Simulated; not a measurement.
# Neighbours in N₂, shell by shell

N₂ (space group Fm3̄m, No. 225), with a = 3.044 Å. This is the relaxed structure, by LDA.

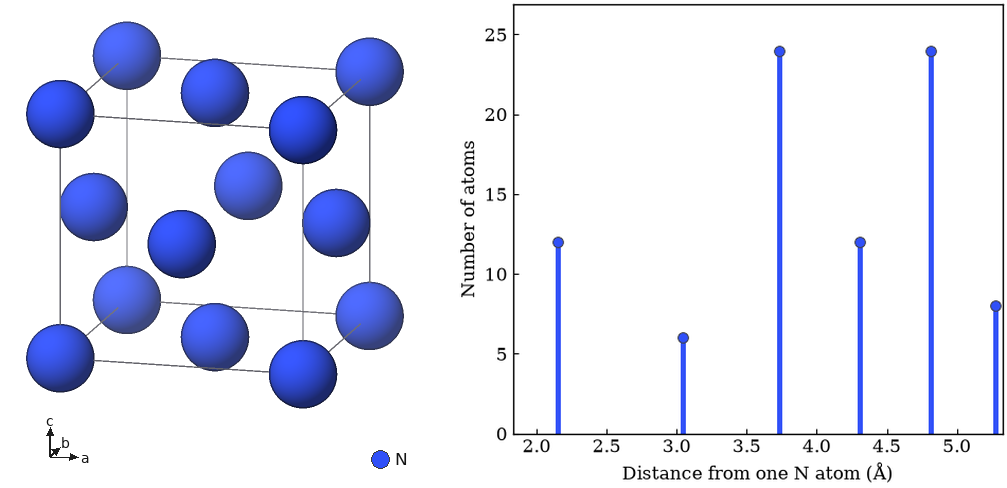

Counting outward from one N, the atoms come in shells: 12 N at 2.15 Å, 6 N at 3.04 Å, 24 N at 3.73 Å and 12 N at 4.31 Å. Twelve nearest neighbours, six at √2 and 24 at √3 times their distance mark a face-centred cubic lattice. A pair distribution function has its peaks at these distances, each broadened by the atoms' motion.

```
distance (Å)  element  atoms
       2.153        N     12
       3.044        N      6
       3.728        N     24
       4.305        N     12
       4.813        N     24
       5.273        N      8
```

The structure is taken as given: this run doesn't tell whether it is the form that the compound takes at room conditions.

The run (cell relaxation, LDA, N, 1 atom, k-mesh 24×24×24, cutoff 420 eV) took 6.2 s on 4 threads of Arm Neoverse N1, shared host.
